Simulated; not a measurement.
**Al₂ (triplet): correlated methods under varied settings at distance Al1–Al2 = 8.404 Å**

What do other methods and options give for Al₂ (triplet) at this geometry, and how long do they take?

The runs use an electronic-structure code, Gaussian basis; the settings change from run to run.

22 further runs of the same task are left out: 13 that didn't finish, 9 set aside as unsound or not needed.

### Step 1. The system

The geometry derives from a PBE0/def2-TZVP stationary point (not a proven minimum). One bond is set to the value named and the two fragments are kept rigid.

2 atoms, charge 0, spin multiplicity 3.

Atoms are counted from 1 here; the program's logs count them from 0.

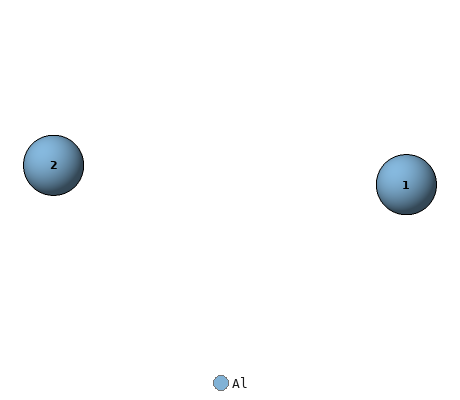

The geometry (aluminium light blue); atoms are numbered from 1 in the order of the file.

Geometry (Å):

```xyz
2
Al2
Al    0.0000    0.0000    0.0000
Al    0.0000    0.0000    8.4040
```

### Step 2. CCSD(T) on UHF/def2-mTZVP

File in.yaml:

```yaml
crystal:
  periodic: [false, false, false]
  atoms:
    - {symbol: Al, position_ang: [0.000000, 0.000000, 0.000000]}
    - {symbol: Al, position_ang: [0.000000, 0.000000, 8.404000]}
basis:
  gaussian: {orbitals: def2-mTZVP}
magnetization: {spin_polarized: true, initial_magnetization: 2}
correlation: {method: ccsd_t, electrons: outside_noble_gas}
output: {forces: true}
```

Launch:

```bash
$ dft run in.yaml --threads 1 --pin off --events-out ev --progress --plain --max-ram 2393MiB
```

Standard output, shortened:

```text
Functional definition: HF
  name "HF"
  cite "Fock, Z. Phys. 61, 126 (1930) doi:10.1007/BF01340294"
  parent pbe
[...]
384 factors; integrals over basis functions are off by at most 1.2e-4 eV
[...]
mean field -13163.31910364 eV, -483.7430546406 hartree, gradient 2.4e-10 eV, S^2 2.006246; 34 other end points of the search recorded, 0 dependent functions left out
determinant -13163.31910364 eV, -483.7430546406 hartree, with singles and doubles -13165.44927421 eV, -483.8213369650 hartree
determinant -13163.31868543 eV, -483.7430392715 hartree, with singles and doubles -13165.44889435 eV, -483.8213230057 hartree
determinant -13163.31598703 eV, -483.7429401073 hartree, with singles and doubles -13165.44636225 eV, -483.8212299526 hartree
determinant -13163.31480616 eV, -483.7428967111 hartree, with singles and doubles -13165.44528119 eV, -483.8211902244 hartree
determinant -13163.31194676 eV, -483.7427916302 hartree, with singles and doubles -13165.44274868 eV, -483.8210971563 hartree
determinant -13161.02482009 eV, -483.6587412751 hartree, with singles and doubles -13164.40738872 eV, -483.7830483798 hartree
determinant -13161.01563119 eV, -483.6584035896 hartree, with singles and doubles -13164.39864834 eV, -483.7827271768 hartree
determinant -13160.95677461 eV, -483.6562406499 hartree, with singles and doubles -13164.39860697 eV, -483.7827256561 hartree
[...]
determinant -13160.93738124 eV, -483.6555279570 hartree, with singles and doubles -13162.17165432 eV, -483.7008866558 hartree
determinant -13163.31910364 eV, -483.7430546406 hartree, with singles and doubles -13165.44951477 eV, -483.8213458054 hartree
determinant -13163.31868543 eV, -483.7430392715 hartree, with singles and doubles -13165.44913858 eV, -483.8213319807 hartree
determinant -13163.31598703 eV, -483.7429401073 hartree, with singles and doubles -13165.44659381 eV, -483.8212384623 hartree
determinant -13163.31480616 eV, -483.7428967111 hartree, with singles and doubles -13165.44551988 eV, -483.8211989961 hartree
determinant -13163.31194676 eV, -483.7427916302 hartree, with singles and doubles -13165.44299398 eV, -483.8211061711 hartree
10 core orbitals not correlated: weight in the atoms' cores, before any rotation towards them, 1.000 or more for the frozen orbitals, at most 0.000 for the correlated occupied ones
reference -13163.31910364 eV, -483.7430546406 hartree; 4, 2 occupied and 30, 32 virtual orbitals, 384 factors
second order -1.42328214 eV of doubles, -0.00000000 eV of singles
cycle   1  -2.13041206 eV  change   -9.3e-7 eV  update   3.7e-6
[...]
cycle   5  -2.13041399 eV  change  -1.6e-10 eV  update  3.7e-10
perturbative correction -0.01969239 eV, -0.0007236820 hartree
[...]
Total energy: -13165.46921002 eV, -483.8220695926 hartree
Atom 0 at     0.000000     0.000000     0.000000 Å, force    -0.000000     0.000000     0.001937 eV/Å
Atom 1 at     0.000000     0.000000     8.404000 Å, force    -0.000000    -0.000000    -0.001937 eV/Å
Dipole moment:     0.000000    -0.000000    -0.006784 e Å
```

It took 11 s on 1 thread of Arm Neoverse V1, shared host.

From the report: ⟨S²⟩ of the determinant 2.006 (pure triplet: 2.00); correlation -2.1501 eV; T1 0.011; largest double amplitude 0.11.

### Step 3. NEVPT2(10,7)/6-31G*

File in.yaml:

```yaml
crystal:
  periodic: [false, false, false]
  atoms:
    - {symbol: Al, position_ang: [0.000000, 0.000000, 0.000000]}
    - {symbol: Al, position_ang: [0.000000, 0.000000, 8.404000]}
basis:
  gaussian: {orbitals: "6-31G*"}
magnetization: {spin_polarized: false, initial_magnetization: 2}
correlation: {method: sc_nevpt2, electrons: all, active_space: {window: {electrons: 10, orbitals: 7}}}
scf: {lower_state_search: light}
output: {forces: true}
```

The command is unchanged.

Standard output, shortened:

```text
Functional definition: HF
  name "HF"
  cite "Fock, Z. Phys. 61, 126 (1930) doi:10.1007/BF01340294"
  parent pbe
[...]
330 factors; integrals over basis functions are off by at most 8.9e-5 eV
[...]
mean field -13162.41021809 eV, -483.7096537127 hartree, gradient 8.2e-11 eV, S^2 2.000000; 24 other end points of the search recorded, 0 dependent functions left out
reference -13162.40590350 eV, -483.7094951546 hartree; 14, 12 occupied and 24, 26 virtual orbitals, 330 factors
state -13162.77085805 eV, -483.7229069870 hartree
state -13162.77085805 eV, -483.7229069870 hartree; corrected -13164.49686987 eV, -483.7863367514 hartree
state -13162.77069348 eV, -483.7229009391 hartree
state -13162.77069348 eV, -483.7229009391 hartree; corrected -13164.49669537 eV, -483.7863303385 hartree
state -13162.77085805 eV, -483.7229069870 hartree; corrected -13164.49686987 eV, -483.7863367514 hartree
WARN: 3 active orbitals are nearly empty or full. The corrections depend on them more than the energy does, and are more stable in an active space without them
[...]
Total energy: -13164.49686987 eV, -483.7863367514 hartree
Atom 0 at     0.000000     0.000000     0.000000 Å, force    -0.000000    -0.000000     0.002057 eV/Å
Atom 1 at     0.000000     0.000000     8.404000 Å, force     0.000000     0.000000    -0.002057 eV/Å
Dipole moment:     0.000000     0.000000    -0.007054 e Å
```

Run time: 21 s. Hardware: 1 thread of Arm Neoverse V1, shared host.

From the report: 216 determinants; active occupations 2.00, 2.00, 2.00, 1.95, 1.00, 1.00, 0.05. The report marks this result as in doubt.

### Step 4. HF/6-31++G**

File in.yaml:

```yaml
crystal:
  periodic: [false, false, false]
  atoms:
    - {symbol: Al, position_ang: [0.000000, 0.000000, 0.000000]}
    - {symbol: Al, position_ang: [0.000000, 0.000000, 8.404000]}
basis:
  gaussian: {orbitals: "6-31++G**"}
magnetization: {spin_polarized: true, initial_magnetization: 2}
hamiltonian: {xc: hf}
output: {forces: true, orbitals: {seedname: orbitals}}
```

The command is unchanged.

Standard output, shortened:

```text
Functional definition: HF
  name "HF"
  cite "Fock, Z. Phys. 61, 126 (1930) doi:10.1007/BF01340294"
  parent pbe
[...]
362 factors; integrals over basis functions are off by at most 5.1e-4 eV
[...]
mean field -13162.54502783 eV, -483.7146078793 hartree, gradient 1.8e-10 eV, S^2 2.013519; 9 other end points of the search recorded, 0 dependent functions left out
[...]
reference -13162.54502783 eV, -483.7146078793 hartree; 14, 12 occupied and 32, 34 virtual orbitals, 362 factors
Total energy: -13162.54502783 eV, -483.7146078793 hartree
Atom 0 at     0.000000     0.000000     0.000000 Å, force     0.000000    -0.000000     0.002135 eV/Å
Atom 1 at     0.000000     0.000000     8.404000 Å, force    -0.000000     0.000000    -0.002135 eV/Å
Dipole moment:     0.000000    -0.000000    -0.011720 e Å
```

Run time: 2.2 s. Hardware: 1 thread of Arm Neoverse V1, shared host.

From the report: ⟨S²⟩ of the determinant 2.014 (pure triplet: 2.00).

### Step 5. MRCISD+Q(4,8)/cc-pVDZ

File in.yaml:

```yaml
crystal:
  periodic: [false, false, false]
  atoms:
    - {symbol: Al, position_ang: [0.000000, 0.000000, 0.000000]}
    - {symbol: Al, position_ang: [0.000000, 0.000000, 8.404000]}
basis:
  gaussian: {orbitals: cc-pVDZ}
magnetization: {spin_polarized: false, initial_magnetization: 2}
correlation: {method: fic_mrcisd_q, electrons: valence, active_space: {window: {electrons: 4, orbitals: 8}}}
```

The command is unchanged.

Standard output, shortened:

```text
Functional definition: HF
  name "HF"
  cite "Fock, Z. Phys. 61, 126 (1930) doi:10.1007/BF01340294"
  parent pbe
[...]
364 factors; integrals over basis functions are off by at most 8.8e-5 eV
[...]
mean field -13163.24583117 eV, -483.7403619269 hartree, gradient 1.0e-6 eV, S^2 2.000000; 24 other end points of the search recorded, 0 dependent functions left out
reference -13163.24145744 eV, -483.7402011953 hartree; 14, 12 occupied and 22, 24 virtual orbitals, 364 factors
state -13164.47095599 eV, -483.7853844336 hartree
contracted CI cycle   1: correlation 0.00000000 eV, 0.0000000000 hartree, residual 5.77e0 eV
contracted CI cycle   2: correlation -1.45905119 eV, -0.0536191423 hartree, residual 1.09e0 eV
contracted CI cycle   3: correlation -1.51747751 eV, -0.0557662697 hartree, residual 2.29e-1 eV
[...]
contracted CI cycle   2: correlation -1.45908092 eV, -0.0536202350 hartree, residual 1.09e0 eV
contracted CI cycle   3: correlation -1.51751286 eV, -0.0557675691 hartree, residual 2.28e-1 eV
contracted CI cycle   4: correlation -1.52010292 eV, -0.0558627520 hartree, residual 4.61e-2 eV
contracted CI cycle   5: correlation -1.52018727 eV, -0.0558658518 hartree, residual 1.05e-2 eV
contracted CI cycle   6: correlation -1.52019151 eV, -0.0558660076 hartree, residual 1.69e-3 eV
contracted CI cycle   7: correlation -1.52019169 eV, -0.0558660141 hartree, residual 8.76e-4 eV
contracted CI cycle   8: correlation -1.52019177 eV, -0.0558660170 hartree, residual 8.24e-4 eV
contracted CI cycle   9: correlation -1.52019181 eV, -0.0558660185 hartree, residual 4.51e-4 eV
state -13164.47090917 eV, -483.7853827131 hartree; corrected -13166.11102917 eV, -483.8456560116 hartree
state -13164.47095599 eV, -483.7853844336 hartree; corrected -13166.11104480 eV, -483.8456565859 hartree
Total energy: -13166.11104480 eV, -483.8456565859 hartree
```

Run time: 20 s. Hardware: 1 thread of Arm Neoverse V1, shared host; peak memory 0.27 GiB.

From the report: 784 determinants; active occupations 1.89, 1.00, 0.98, 0.05, 0.05, 0.01, 0.01, 0.01.

### Step 6. BCCD(T) on ROHF/6-31++G**

File in.yaml:

```yaml
crystal:
  periodic: [false, false, false]
  atoms:
    - {symbol: Al, position_ang: [0.000000, 0.000000, 0.000000]}
    - {symbol: Al, position_ang: [0.000000, 0.000000, 8.404000]}
basis:
  gaussian: {orbitals: "6-31++G**", fitting: {mean_field: def2-universal-jkfit}}
magnetization: {spin_polarized: false, initial_magnetization: 2}
correlation: {method: bccd_t, electrons: outside_noble_gas, diis_vectors: 4}
scf: {omitted_lower_state_checks: [cluster_reference]}
output: {forces: true}
```

Same command.

Standard output, shortened:

```text
Functional definition: HF
  name "HF"
  cite "Fock, Z. Phys. 61, 126 (1930) doi:10.1007/BF01340294"
  parent pbe
[...]
256 factors; integrals over basis functions are off by at most 1.8e-2 eV
[...]
mean field -13162.42667412 eV, -483.7102584606 hartree, gradient 1.5e-10 eV, S^2 2.000000; 24 other end points of the search recorded, 0 dependent functions left out
10 core orbitals not correlated: weight in the atoms' cores, before any rotation towards them, 1.000 or more for the frozen orbitals, at most 0.000 for the correlated occupied ones
reference -13162.42667412 eV, -483.7102584606 hartree; 4, 2 occupied and 32, 34 virtual orbitals, 256 factors
second order -1.65299251 eV of doubles, -0.07156670 eV of singles
cycle   1  -2.23847421 eV  change   -5.1e-1 eV  update   8.1e-2
[...]
cycle   6  -2.52076404 eV  change  -6.3e-11 eV  update  6.1e-10
perturbative correction -0.03161736 eV, -0.0011619166 hartree
[...]
Total energy: -13164.97905552 eV, -483.8040567470 hartree
Atom 0 at     0.000000     0.000000     0.000000 Å, force     0.000000    -0.000000     0.002706 eV/Å
Atom 1 at     0.000000     0.000000     8.404000 Å, force    -0.000000     0.000000    -0.002706 eV/Å
Dipole moment:     0.000000    -0.000000     0.010328 e Å
Checks for a lower state left out: cluster_reference
```

Run time: 5 s. Hardware: 1 thread of Arm Neoverse V1, shared host.

From the report: correlation -2.5524 eV; largest double amplitude 0.08.

### Step 7. CISD/def2-SVPD

File in.yaml:

```yaml
crystal:
  periodic: [false, false, false]
  atoms:
    - {symbol: Al, position_ang: [0.000000, 0.000000, 0.000000]}
    - {symbol: Al, position_ang: [0.000000, 0.000000, 8.404000]}
basis:
  gaussian: {orbitals: def2-SVPD}
magnetization: {spin_polarized: false, initial_magnetization: 2}
correlation: {active_space: {ras: {orbitals: [2, 2, 34], electrons: 6, max_holes: 2, max_particles: 2}, fixed_orbitals: true}}
scf: {lower_state_search: off}
output: {forces: true}
```

Same command.

Standard output, shortened:

```text
Functional definition: HF
  name "HF"
  cite "Fock, Z. Phys. 61, 126 (1930) doi:10.1007/BF01340294"
  parent pbe
[...]
424 factors; integrals over basis functions are off by at most 2.7e-4 eV
[...]
mean field -13158.73353721 eV, -483.5745381825 hartree, gradient 4.2e-7 eV, S^2 2.000000; 2 other end points of the search recorded, 0 dependent functions left out
reference -13158.73353721 eV, -483.5745381825 hartree; 14, 12 occupied and 34, 36 virtual orbitals, 424 factors
state -13161.29463871 eV, -483.6686569266 hartree
[...]
Total energy: -13161.29463871 eV, -483.6686569266 hartree
Atom 0 at     0.000000     0.000000     0.000000 Å, force    -0.000000     0.000000     0.003516 eV/Å
Atom 1 at     0.000000     0.000000     8.404000 Å, force    -0.000000    -0.000000    -0.003516 eV/Å
Dipole moment:     0.000000     0.000000    -0.011485 e Å
Checks for a lower state left out: starts, cluster_reference, orbital_swaps, neighbouring_geometries, increment
```

It took 2.3 s on 1 thread of Arm Neoverse V1, shared host.

From the report: 12,680 determinants.

### Step 8. NEVPT4(SD)(8,7)/STO-3G

File in.yaml:

```yaml
crystal:
  periodic: [false, false, false]
  atoms:
    - {symbol: Al, position_ang: [0.000000, 0.000000, 0.000000]}
    - {symbol: Al, position_ang: [0.000000, 0.000000, 8.404000]}
basis:
  gaussian: {orbitals: STO-3G}
magnetization: {spin_polarized: false, initial_magnetization: 2}
correlation: {method: fic_nevpt4_sd, electrons: all, active_space: {window: {electrons: 8, orbitals: 7}, states: [{multiplicity: 3, weights: [0.5, 1, 0.5, 0.5]}], root: 3}}
```

Same command.

Standard output, shortened:

```text
Functional definition: HF
  name "HF"
  cite "Fock, Z. Phys. 61, 126 (1930) doi:10.1007/BF01340294"
  parent pbe
[...]
252 factors; integrals over basis functions are off by at most 1.6e-8 eV
[...]
mean field -12999.33442139 eV, -477.7167287208 hartree, gradient 4.5e-6 eV, S^2 2.000000; 20 other end points of the search recorded, 0 dependent functions left out
reference -12999.33383847 eV, -477.7167072987 hartree; 14, 12 occupied and 4, 6 virtual orbitals, 252 factors
state -13000.08956006 eV, -477.7444795549 hartree
state -13000.08955152 eV, -477.7444792411 hartree
state -13000.06834194 eV, -477.7436998033 hartree
state -13000.06818029 eV, -477.7436938629 hartree
state -13000.08956006 eV, -477.7444795549 hartree; corrected -13000.87167179 eV, -477.7732216311 hartree
state -13000.08955152 eV, -477.7444792411 hartree; corrected -13000.87166325 eV, -477.7732213173 hartree
state -13000.06834194 eV, -477.7436998033 hartree; corrected -13000.87074180 eV, -477.7731874544 hartree
state -13000.06818029 eV, -477.7436938629 hartree; corrected -13000.87058554 eV, -477.7731817120 hartree
an earlier search ended where averaged states of different weights were degenerate, so these states were given the mean of their weights and the orbitals were optimised with it
Total energy: -13000.87058554 eV, -477.7731817120 hartree
```

Wall time 43 s (1 thread of Arm Neoverse V1, shared host).

From the report: 1,225 determinants; active occupations (of the averaged states) 2.00, 1.96, 1.96, 0.62, 0.52, 0.52, 0.42.

### Step 9. CCSDT(Q)/B/cc-pVDZ

File in.yaml:

```yaml
crystal:
  periodic: [false, false, false]
  atoms:
    - {symbol: Al, position_ang: [0.000000, 0.000000, 0.000000]}
    - {symbol: Al, position_ang: [0.000000, 0.000000, 8.404000]}
basis:
  gaussian: {orbitals: cc-pVDZ}
magnetization: {spin_polarized: false, initial_magnetization: 2}
hamiltonian: {xc: {name: B3LYP}}
correlation: {method: ccsdt_q_b, electrons: outside_noble_gas}
```

The command is unchanged.

Standard output, shortened:

```text
Functional definition: B3LYP
  name "B3LYP"
  cite "Stephens, Devlin, Chabalowski & Frisch, J. Phys. Chem. 98, 11623 (1994) doi:10.1021/j100096a001"
  cite "Becke, Phys. Rev. A 38, 3098 (1988) doi:10.1103/PhysRevA.38.3098"
  cite "Lee, Yang & Parr, Phys. Rev. B 37, 785 (1988) doi:10.1103/PhysRevB.37.785"
  cite "Vosko, Wilk & Nusair, Can. J. Phys. 58, 1200 (1980) doi:10.1139/p80-159"
[...]
607 factors; integrals over basis functions are off by at most 5.1e-8 eV
[...]
mean field -13191.09951062 eV, -484.7639657671 hartree, gradient 1.1e-10 eV, S^2 2.000000; 15 other end points of the search recorded, 0 dependent functions left out
[...]
10 core orbitals not correlated: weight in the atoms' cores, before any rotation towards them, 1.000 or more for the frozen orbitals, at most 0.000 for the correlated occupied ones
reference -13163.12200681 eV, -483.7358114657 hartree; 4, 2 occupied and 22, 24 virtual orbitals, 607 factors
second order -1.76362655 eV of doubles, -0.14452541 eV of singles
cycle   1  -2.48114210 eV  change   -5.7e-1 eV  update   8.7e-2
[...]
cycle  24  -2.84846293 eV  change   -3.5e-8 eV  update   4.5e-7
perturbative correction -0.00003152 eV, -0.0000011584 hartree
Total energy: -13165.97050126 eV, -483.8404917060 hartree
```

Wall time 34 s (1 thread of Arm Neoverse V1, shared host).

From the report: correlation -2.8485 eV; T1 0.026; largest double amplitude 0.11. The orbitals are Kohn-Sham ones, so correlation energy and T1 don't compare with those on Hartree-Fock orbitals.

### Step 10. CCSDT on ROHF/def2-SVPD

File in.yaml:

```yaml
crystal:
  periodic: [false, false, false]
  atoms:
    - {symbol: Al, position_ang: [0.000000, 0.000000, 0.000000]}
    - {symbol: Al, position_ang: [0.000000, 0.000000, 8.404000]}
basis:
  gaussian: {orbitals: def2-SVPD}
magnetization: {spin_polarized: false, initial_magnetization: 2}
correlation: {method: ccsdt, electrons: outside_noble_gas}
accuracy: high
scf: {lower_state_search: off}
output: {forces: true}
```

The command is unchanged.

Standard output, shortened:

```text
Functional definition: HF
  name "HF"
  cite "Fock, Z. Phys. 61, 126 (1930) doi:10.1007/BF01340294"
  parent pbe
[...]
679 factors; integrals over basis functions are off by at most 2.4e-9 eV
[...]
mean field -13158.73354008 eV, -483.5745382881 hartree, gradient 1.4e-8 eV, S^2 2.000000; 0 other end points of the search recorded, 0 dependent functions left out
10 core orbitals not correlated: weight in the atoms' cores, before any rotation towards them, 1.000 or more for the frozen orbitals, at most 0.000 for the correlated occupied ones
reference -13158.73354008 eV, -483.5745382881 hartree; 4, 2 occupied and 34, 36 virtual orbitals, 679 factors
second order -1.75709904 eV of doubles, -0.10692478 eV of singles
cycle   1  -2.41539652 eV  change   -5.5e-1 eV  update   9.0e-2
[...]
cycle  61  -2.79982391 eV  change   3.9e-13 eV  update  6.3e-10
[...]
Total energy: -13161.53336399 eV, -483.6774299191 hartree
Atom 0 at     0.000000     0.000000     0.000000 Å, force     0.000000     0.000000     0.003676 eV/Å
Atom 1 at     0.000000     0.000000     8.404000 Å, force    -0.000000    -0.000000    -0.003676 eV/Å
Dipole moment:    -0.000000    -0.000000    -0.011209 e Å
Checks for a lower state left out: starts, cluster_reference, orbital_swaps, neighbouring_geometries, increment
```

It took 1.9 min on 1 thread of Arm Neoverse V1, shared host; peak memory 0.42 GiB.

From the report: correlation -2.7998 eV; T1 0.029; largest double amplitude 0.12.

### Step 11. All runs side by side

Where basis and cores are those of an earlier FCI/cc-pVDZ run (-13166.0492 eV), and the state is the same kind, the miss against it is given. † marks a result that the program doubts.

| level | correlated | functions | energy (eV) | from FCI (meV) | time |
| --- | --- | --- | --- | --- | --- |
| CCSD(T) on UHF/def2-mTZVP | outside noble gas | 44 | -13165.4692 |  | 11 s |
| NEVPT2(10,7)/6-31G* † | all | 38 | -13164.4969 |  | 21 s |
| HF/6-31++G** |  | 46 | -13162.5450 |  | 2.2 s |
| MRCISD+Q(4,8)/cc-pVDZ | valence | 36 | -13166.1110 |  | 20 s |
| BCCD(T) on ROHF/6-31++G** | outside noble gas | 46 | -13164.9791 |  | 5 s |
| CISD/def2-SVPD | outside noble gas | 48 | -13161.2946 |  | 2.3 s |
| NEVPT4(SD)(8,7)/STO-3G (excited root 3 of an average) | all | 18 | -13000.8706 |  | 43 s |
| CCSDT(Q)/B/cc-pVDZ (on B3LYP orbitals) | outside noble gas | 36 | -13165.9705 | 78.7 | 34 s |
| CCSDT on ROHF/def2-SVPD | outside noble gas | 48 | -13161.5334 |  | 1.9 min |

### Step 12. Summary of results

| quantity | value |
| --- | --- |
| runs | 9 |
| quickest | HF/6-31++G**, 2.2 s |
| slowest | CCSDT on ROHF/def2-SVPD, 1.9 min |

**Reading.** Total energies in different bases, with other cores or another treatment of relativity can't be set against each other. CCSDT on ROHF/def2-SVPD took 51 times as long as HF/6-31++G**; the jobs differ in more than the method. Cores frozen from Kohn-Sham orbitals shift the total energy.
